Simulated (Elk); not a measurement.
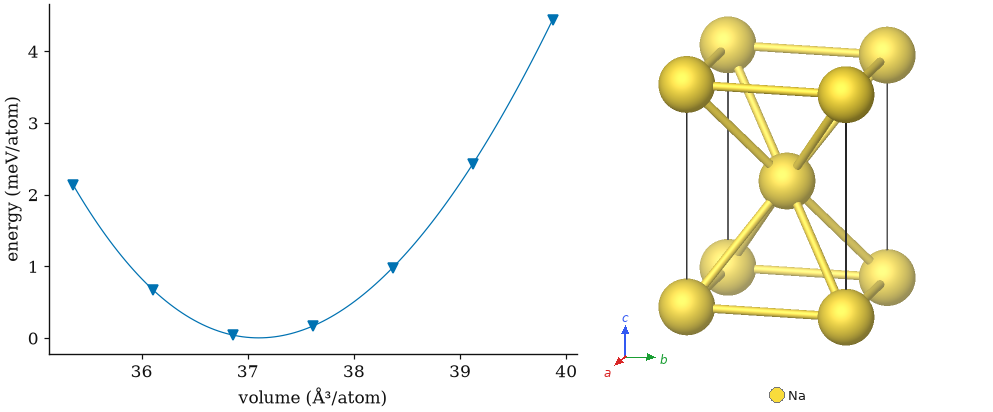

Plotted: energy against volume for Na, space group I4/mmm (No. 139). The conventional cell is drawn beside the plot.

Structure:
```xyz
1
Lattice="-1.8883 1.8883 2.6373 1.8883 -1.8883 2.6373 1.8883 1.8883 -2.6373" Properties=species:S:1:pos:R:3 pbc="T T T"
Na    0.0000    0.0000    0.0000
```

Method: all-electron LAPW DFT, no spin polarisation; energies at scaled volumes of the given cell, shape and fractions fixed, counted from the fit's minimum, third-order Birch-Murnaghan fit (Elk 11.2.3 (patched build)). Level: PBE.

```csv
setting,value
k mesh,10×10×10
occupations,Fermi–Dirac
smearing width,0.05 eV
potentials,APW+lo converged
program settings,rgkmax 10
```

### How stiff is the solid, and where is its volume at rest?

A third-order Birch–Murnaghan fit gives V0 = 37.10 Å³/atom, B0 = 7.7 GPa and B′ = 3.7.

Caveats: shape and atomic fractions are frozen while scaling, which makes layered, chain and framework solids too stiff.

Run time: the PBE single point behind this needed 3.2 min on 4 threads of Arm Neoverse V1. Command: `OMP_NUM_THREADS=4 elk`. The host was shared with other jobs.
